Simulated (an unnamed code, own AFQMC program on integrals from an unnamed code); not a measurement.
# CH2N+ (singlet): AFQMC on the coupled-cluster ladder, cc-pVDZ, part 2 of 2

unnamed code, Gaussian basis, and an in-house AFQMC program on its integrals; all values are calculated; cc-pVDZ, frozen cores. The steps go on from the part before.

## 12. Phaseless AFQMC, CISD trial on RHF (settings varied)

It reads the integrals that the CCSD(T) run on this determinant wrote.

On the command line:

```bash
$ afqmc ham --method phaseless --trial cisd --walkers 20 --populations 1 --least-time 40 --time-step 0.02 --steps-per-block 5 --equilibration-blocks 30 --max-blocks 600 --target-error 0.00076 --factor-cut 1e-05 --seed 2846 --taylor-order 6
```

Log:

```text
orbitals 36  electrons 5 5  factors 284 of 355
reference energy -93.08684120 Eh
CCSD correlation -0.31496323 Eh in 12 cycles, weight of the determinant in the CISD state 0.8608
energy of the start -93.401804 Eh
 block  time / (1/Eh)  mean weight  energy / Eh
     1     0.100  0.9793  -93.398650
     2     0.200  1.0141  -93.397510
     3     0.300  1.0019  -93.397095
     4     0.400  0.9750  -93.397230
     5     0.500  0.9924  -93.397310
     6     0.600  1.0009  -93.401121
     7     0.700  1.0180  -93.403375
     8     0.800  0.9915  -93.408891
     9     0.900  0.9877  -93.418124
    10     1.000  0.9991  -93.421465
    16     1.600  0.9998  -93.412357
    31     3.100  0.9936  -93.480064
    46     4.600  1.0032  -93.412752
    61     6.100  0.9967  -93.427943
    76     7.600  0.9979  -93.463777
    91     9.100  1.0038  -93.408667
   106    10.600  0.9892  -93.400004
   121    12.100  1.0173  -93.409433
   136    13.600  0.9847  -93.403820
   151    15.100  0.9924  -93.452599
   166    16.600  0.9916  -93.398845
   181    18.100  1.0007  -93.404637
   196    19.600  0.9996  -93.408419
   211    21.100  0.9838  -93.559102
   226    22.600  1.0208  -93.463328
   241    24.100  1.0088  -93.454536
   256    25.600  0.9684  -93.403855
   271    27.100  1.0008  -93.418288
   286    28.600  1.0096  -93.417539
   301    30.100  0.9693  -93.402954
   316    31.600  1.0016  -93.402694
   331    33.100  0.9988  -93.408533
   346    34.600  0.9907  -93.420105
   361    36.100  1.0113  -93.410906
   376    37.600  0.9793  -93.419116
   391    39.100  0.9972  -93.306816
   406    40.600  0.9889  -93.411787
   421    42.100  0.9893  -93.420989
   436    43.600  0.9972  -93.403749
   451    45.100  1.0032  -93.406281
   466    46.600  1.0040  -93.399517
   481    48.100  0.9888  -93.451464
   496    49.600  0.9858  -93.431218
   511    51.100  0.9922  -93.424099
   526    52.600  0.9947  -93.436434
   541    54.100  1.0119  -93.415014
   556    55.600  1.0029  -93.414140
   571    57.100  1.0038  -93.408532
   586    58.600  0.9792  -93.411890
   601    60.100  1.0096  -93.410749
   616    61.600  0.9793  -93.404613
blocks merged  error / Eh  count
     1  0.001043  600
     2  0.001371  300
     4  0.001718  150
     8  0.002173  75
    16  0.002645  37
    32  0.002969  18
    64  0.003834  9
energy -93.422605 +/- 0.002969 Eh
```

Energy -2542.1586 ± 0.0808 eV. The run doesn't count as converged. Caveats: constraint bias not in the error; error above the target. The error still grows with block length (0.0720 to 0.1043 eV), so the bar may be too small.

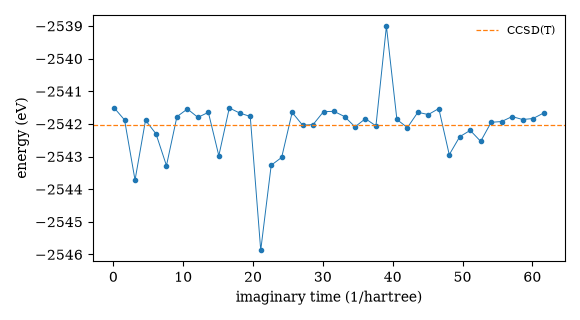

Block energies along the walk.

## 13. UHF

File in.yaml:

```yaml
crystal:
  periodic: [false, false, false]
  atoms:
    - {symbol: N, position_ang: [0.000000, -0.172031, 0.548148]}
    - {symbol: C, position_ang: [0.000000, 0.195022, -0.621447]}
    - {symbol: H, position_ang: [0.000000, 0.535251, 1.282826]}
    - {symbol: H, position_ang: [0.000000, -0.468538, -1.494872]}
basis:
  gaussian: {orbitals: cc-pVDZ}
total_charge: 1
magnetization: {spin_polarized: true, initial_magnetization: 0}
hamiltonian: {xc: hf}
output: {orbitals: {seedname: orbitals}}
```

On the command line:

```bash
$ dft run in.yaml --threads 1 --pin off --events-out ev --progress --plain --max-ram 1382MiB
```

Log:

```text
Functional definition: HF
  name "HF"
  cite "Fock, Z. Phys. 61, 126 (1930) doi:10.1007/BF01340294"
  parent pbe
  exchange = exact_x
  correlation = 0
355 factors; integrals over basis functions are off by at most 1.3e-3 eV
mean field evaluation 1: about -2529.2507 eV, gradient 3.0e1 eV
mean field evaluation 2: about -2529.2514 eV, gradient 3.0e1 eV
mean field evaluation 4: about -2532.9715 eV, gradient 2.8e0 eV
mean field evaluation 8: about -2533.0220 eV, gradient 4.3e-2 eV
mean field evaluation 16: about -2533.2565 eV, gradient 2.8e0 eV
mean field evaluation 32: about -2533.3943 eV, gradient 3.7e-2 eV
mean field -2533.39551783 eV, -93.1005680831 hartree, gradient 2.0e-5 eV, S^2 0.668351; 3 other end points of the search recorded, 0 dependent functions left out
reference -2533.39551783 eV, -93.1005680831 hartree; 7, 7 occupied and 31, 31 virtual orbitals, 355 factors
Total energy: -2533.39551783 eV, -93.1005680831 hartree
```

Wall time 1.1 s (1 thread of Intel Xeon 6975P-C (Granite Rapids), shared host).

From the report: ⟨S²⟩ of the determinant 0.668 (pure singlet: 0.00). The determinant is far from a pure spin state, so its energy mixes those of several spin states (harmless only where they are near-degenerate, as at dissociation).

## 14. CCSD(T) on UHF

in.yaml, as its differences from that of step 13:

```diff
@@ -11,3 +11,2 @@
 magnetization: {spin_polarized: true, initial_magnetization: 0}
-hamiltonian: {xc: hf}
-output: {orbitals: {seedname: orbitals}}
+correlation: {method: ccsd_t, electrons: outside_noble_gas, hamiltonian_folder: ham}
```

Same command.

Log, shortened:

```text
Functional definition: HF
  name "HF"
  cite "Fock, Z. Phys. 61, 126 (1930) doi:10.1007/BF01340294"
  parent pbe
[...]
355 factors; integrals over basis functions are off by at most 1.3e-3 eV
[...]
mean field -2533.39551783 eV, -93.1005680831 hartree, gradient 2.5e-6 eV, S^2 0.668350; 6 other end points of the search recorded, 0 dependent functions left out
determinant -2533.39551783 eV, -93.1005680831 hartree, with singles and doubles -2541.51969325 eV, -93.3991260229 hartree
determinant -2530.54876214 eV, -92.9959517409 hartree, with singles and doubles -2537.04454172 eV, -93.2346672377 hartree
determinant -2533.02199042 eV, -93.0868412038 hartree, with singles and doubles -2541.59342592 eV, -93.4018356487 hartree
2 core orbitals not correlated: weight in the atoms' cores, before any rotation towards them, 1.000 or more for the frozen orbitals, at most 0.000 for the correlated occupied ones
reference -2533.39551783 eV, -93.1005680831 hartree; 5, 5 occupied and 31, 31 virtual orbitals, 355 factors
second order -6.62364732 eV of doubles, -0.00000000 eV of singles
cycle   1  -8.12969348 eV  change   -5.5e-3 eV  update   5.5e-3
[...]
cycle  11  -8.15698055 eV  change   -3.0e-6 eV  update   1.2e-6
perturbative correction -0.37651108 eV, -0.0138365269 hartree
Total energy: -2541.92900946 eV, -93.4141681162 hartree
```

It took 1.2 s on 1 thread of Intel Xeon 6975P-C (Granite Rapids), shared host.

From the report: ⟨S²⟩ of the determinant 0.668 (pure singlet: 0.00); correlation -8.5335 eV; T1 0.099; largest double amplitude 0.16. The determinant is far from a pure spin state, so its energy mixes those of several spin states (harmless only where they are near-degenerate, as at dissociation).

This run also writes the integrals to the folder ham.

## 15. CCSDT(Q) on UHF

in.yaml, as its differences from that of step 14:

```diff
@@ -11,2 +11,2 @@
 magnetization: {spin_polarized: true, initial_magnetization: 0}
-correlation: {method: ccsd_t, electrons: outside_noble_gas, hamiltonian_folder: ham}
+correlation: {method: ccsdt_q, electrons: outside_noble_gas}
```

Same command.

Log, shortened:

```text
Functional definition: HF
  name "HF"
  cite "Fock, Z. Phys. 61, 126 (1930) doi:10.1007/BF01340294"
  parent pbe
[...]
698 factors; integrals over basis functions are off by at most 1.9e-7 eV
[...]
mean field -2533.39554299 eV, -93.1005690076 hartree, gradient 2.4e-6 eV, S^2 0.668350; 6 other end points of the search recorded, 0 dependent functions left out
determinant -2533.39554299 eV, -93.1005690076 hartree, with singles and doubles -2541.51970637 eV, -93.3991265053 hartree
determinant -2530.54878544 eV, -92.9959525975 hartree, with singles and doubles -2537.04455476 eV, -93.2346677169 hartree
determinant -2533.02201594 eV, -93.0868421417 hartree, with singles and doubles -2541.59343782 eV, -93.4018360860 hartree
2 core orbitals not correlated: weight in the atoms' cores, before any rotation towards them, 1.000 or more for the frozen orbitals, at most 0.000 for the correlated occupied ones
reference -2533.39554299 eV, -93.1005690076 hartree; 5, 5 occupied and 31, 31 virtual orbitals, 698 factors
second order -6.62365236 eV of doubles, -0.00000000 eV of singles
cycle   1  -6.96369275 eV  change   -3.4e-1 eV  update   1.2e-1
[...]
cycle  18  -8.63731234 eV  change   -8.8e-7 eV  update   4.8e-7
perturbative correction -0.06207551 eV, -0.0022812330 hartree
Total energy: -2542.09493084 eV, -93.4202656144 hartree
```

Wall time 11 s (1 thread of Intel Xeon 6975P-C (Granite Rapids), shared host); peak memory 0.3 GiB.

From the report: ⟨S²⟩ of the determinant 0.668 (pure singlet: 0.00); correlation -8.6994 eV; T1 0.110; largest double amplitude 0.20. The determinant is far from a pure spin state, so its energy mixes those of several spin states (harmless only where they are near-degenerate, as at dissociation).

## 16. Phaseless AFQMC, CISD trial on UHF

It reads the integrals that the CCSD(T) run on this determinant wrote.

On the command line:

```bash
$ afqmc ham --method phaseless --trial cisd --walkers 70 --populations 1 --least-time 40 --time-step 0.005 --steps-per-block 50 --equilibration-blocks 28 --max-blocks 300 --target-error 0.00038 --factor-cut 1e-05 --start spin_pure --seed 2915 --release-times 0.24,0.51,0.99,1.62,2.4 --release-step 0.03 --release-every 4 --taylor-order 6
```

Log:

```text
orbitals 36  electrons 5 5  factors 284 of 355
reference energy -93.10056808 Eh
CCSD correlation -0.29976319 Eh in 14 cycles, weight of the determinant in the CISD state 0.7005
energy of the start -93.345949 Eh
 block  time / (1/Eh)  mean weight  energy / Eh
     1     0.250  0.9993  -93.378905
     2     0.500  1.0022  -93.399563
     3     0.750  1.0009  -93.396707
     4     1.000  0.9978  -93.405518
     5     1.250  1.0010  -93.414391
     6     1.500  1.0016  -93.412762
     7     1.750  1.0012  -93.412550
     8     2.000  1.0004  -93.410557
     9     2.250  0.9998  -93.415800
    10     2.500  1.0011  -93.402858
    17     4.250  0.9996  -93.422359
    25     6.250  0.9992  -93.422678
    33     8.250  1.0001  -93.438924
    41    10.250  0.9984  -93.413931
    49    12.250  1.0006  -93.417145
    57    14.250  1.0021  -93.419903
    65    16.250  0.9977  -93.406383
    73    18.250  0.9999  -93.412002
    81    20.250  0.9980  -93.411160
    89    22.250  0.9999  -93.412629
    97    24.250  0.9973  -93.407183
   105    26.250  1.0016  -93.429034
   113    28.250  1.0032  -93.422198
   121    30.250  0.9997  -93.422900
   129    32.250  0.9988  -93.405359
   137    34.250  1.0016  -93.408288
   145    36.250  1.0009  -93.408582
   153    38.250  1.0034  -93.416779
   161    40.250  0.9992  -93.408424
   169    42.250  0.9978  -93.410482
   177    44.250  0.9993  -93.407133
   185    46.250  1.0005  -93.401948
   193    48.250  1.0000  -93.408604
   201    50.250  0.9999  -93.419767
   209    52.250  1.0010  -93.434603
   217    54.250  0.9999  -93.424225
   225    56.250  0.9991  -93.404213
   233    58.250  0.9995  -93.412532
   241    60.250  0.9996  -93.429122
   249    62.250  1.0013  -93.419009
   257    64.250  0.9982  -93.438755
   265    66.250  1.0007  -93.420163
   273    68.250  0.9993  -93.416135
   281    70.250  1.0027  -93.433850
   289    72.250  0.9995  -93.411050
   297    74.250  1.0015  -93.426780
   305    76.250  1.0009  -93.423703
   313    78.250  0.9988  -93.409964
   321    80.250  1.0007  -93.415346
blocks merged  error / Eh  count
     1  0.000632  300
     2  0.000755  150
     4  0.000890  75
     8  0.001044  37
    16  0.001220  18
    32  0.001392  9
released: time / (1/Eh)  energy / Eh  error  mean overlap
  0.24  -93.419041  0.001351  0.9934
  0.51  -93.420112  0.001108  0.9899
  0.99  -93.419632  0.001214  0.9964
  1.62  -93.420097  0.001249  0.9822
  2.40  -93.423238  0.001811  0.9516
energy -93.417559 +/- 0.001220 Eh
```

Energy -2542.0213 ± 0.0332 eV. The run doesn't count as converged. Caveats: constraint bias not in the error; error above the target.

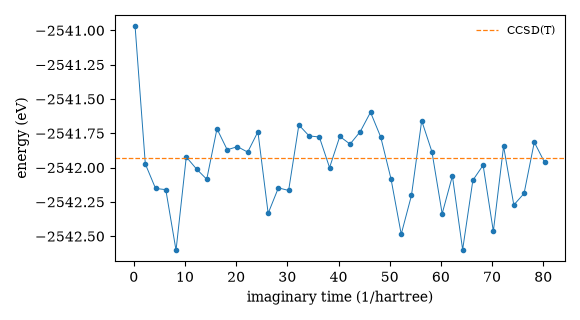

Block energies along the walk.

## 17. Phaseless AFQMC, first-order trial on UHF (settings varied)

It reads the integrals that the CCSD(T) run on this determinant wrote.

On the command line:

```bash
$ afqmc ham --method phaseless --trial mp1 --walkers 20 --populations 1 --least-time 40 --time-step 0.01 --steps-per-block 5 --equilibration-blocks 60 --max-blocks 1200 --target-error 0.00076 --factor-cut 1e-05 --start spin_pure --seed 8762 --taylor-order 6
```

Log:

```text
orbitals 36  electrons 5 5  factors 284 of 355
reference energy -93.10056808 Eh
CCSD correlation -0.29976319 Eh in 14 cycles, weight of the determinant in the CISD state 0.7005
energy of the start -93.394737 Eh
 block  time / (1/Eh)  mean weight  energy / Eh
     1     0.050  1.0058  -93.394383
     2     0.100  1.0025  -93.395676
     3     0.150  1.0051  -93.397736
     4     0.200  1.0058  -93.397474
     5     0.250  0.9980  -93.395288
     6     0.300  1.0059  -93.397231
     7     0.350  0.9941  -93.399157
     8     0.400  1.0088  -93.397886
     9     0.450  0.9999  -93.397219
    10     0.500  1.0014  -93.398495
    32     1.600  0.9981  -93.409666
    63     3.150  0.9953  -93.421833
    94     4.700  1.0030  -93.415307
   125     6.250  1.0113  -93.425832
   156     7.800  1.0060  -93.420529
   187     9.350  0.9893  -93.413075
   218    10.900  1.0007  -93.412264
   249    12.450  1.0046  -93.425054
   280    14.000  0.9970  -93.416920
   311    15.550  0.9963  -93.420557
   342    17.100  1.0025  -93.407908
   373    18.650  1.0039  -93.417830
   404    20.200  0.9944  -93.413295
   435    21.750  1.0041  -93.448432
   466    23.300  1.0032  -93.449688
   497    24.850  0.9996  -93.416290
   528    26.400  0.9919  -93.415754
   559    27.950  0.9933  -93.417862
   590    29.500  1.0004  -93.415750
   621    31.050  0.9939  -93.425709
   652    32.600  1.0067  -93.428580
   683    34.150  0.9904  -93.416101
   714    35.700  0.9890  -93.408467
   745    37.250  0.9980  -93.419884
   776    38.800  0.9965  -93.414590
   807    40.350  1.0061  -93.412817
   838    41.900  1.0037  -93.412057
   869    43.450  1.0017  -93.412197
   900    45.000  1.0042  -93.408801
   931    46.550  1.0114  -93.428046
   962    48.100  1.0107  -93.435942
   993    49.650  1.0024  -93.411686
  1024    51.200  0.9957  -93.419759
  1055    52.750  0.9999  -93.414537
  1086    54.300  0.9914  -93.416834
  1117    55.850  1.0033  -93.403379
  1148    57.400  0.9997  -93.425718
  1179    58.950  0.9954  -93.413792
  1210    60.500  0.9980  -93.411838
  1241    62.050  1.0043  -93.408826
blocks merged  error / Eh  count
     1  0.000344  1200
     2  0.000457  600
     4  0.000603  300
     8  0.000735  150
    16  0.000866  75
    32  0.000947  37
    64  0.000999  18
   128  0.000964  9
energy -93.419985 +/- 0.000999 Eh
```

Energy -2542.0873 ± 0.0272 eV. Caveats: constraint bias not in the error.

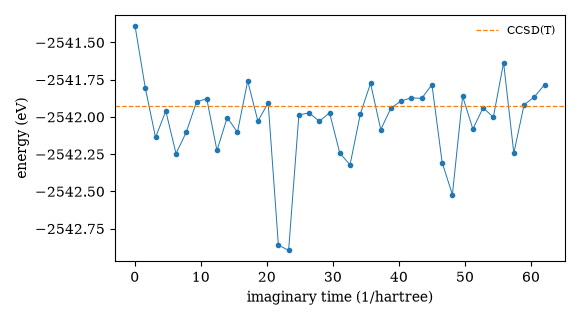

Block energies along the walk.

## 18. All levels side by side

On the RHF determinant, counted from CCSDT(Q) (a yardstick, not exact):

```
                                                    level  energy (eV)  from CCSDT(Q) (kcal/mol)  statistical error (kcal/mol)
                                                       HF   -2533.0220                   +209.07                                       
                                                      MP2   -2541.3361                    +17.35                                       
                                                     CCSD   -2541.5926                    +11.43                                       
                                                  CCSD(T)   -2542.0313                     +1.32                                       
                                                 CCSDT(Q)   -2542.0883                      0.00                                       
      Phaseless AFQMC, CISD trial, step 0.005, 70 walkers   -2542.0247                     +1.47                          0.68
Phaseless AFQMC, first-order trial, step 0.01, 20 walkers   -2542.0543                     +0.79                          0.98
```

On the UHF determinant, counted from CCSDT(Q) (a yardstick, not exact):

```csv
level,energy (eV),from CCSDT(Q) (kcal/mol),statistical error (kcal/mol)
HF,-2533.3955,+200.61,
MP2,-2540.0192,+47.87,
CCSD,-2541.5525,+12.51,
CCSD(T),-2541.9290,+3.83,
CCSDT(Q),-2542.0949,0.00,
"Phaseless AFQMC, first-order trial, step 0.01, 20 walkers",-2542.0873,+0.18,0.63
```

The functionals' totals stand on their own zeros and serve differences with other points: PBE -2545.329 eV; r2SCAN -2546.813 eV; PBE0 -2545.182 eV; B3LYP -2548.310 eV; wB97M-V -2547.324 eV; B2PLYP -2546.025 eV.

## 19. What came out

What follows sums up all 2 parts.

| quantity | value |
| --- | --- |
| CCSD(T) on RHF from CCSDT(Q) | +1.32 kcal/mol |
| Phaseless AFQMC, CISD trial on RHF from CCSDT(Q) | +1.47 ± 0.68 kcal/mol |
| CCSD(T) on UHF from CCSDT(Q) | +3.83 kcal/mol |

**Reading.** On RHF the phaseless walk with the CISD trial lies +1.47 kcal/mol from CCSDT(Q), within three error bars. Error bars are statistical and leave out the constraint, the time step and what remains of the start.
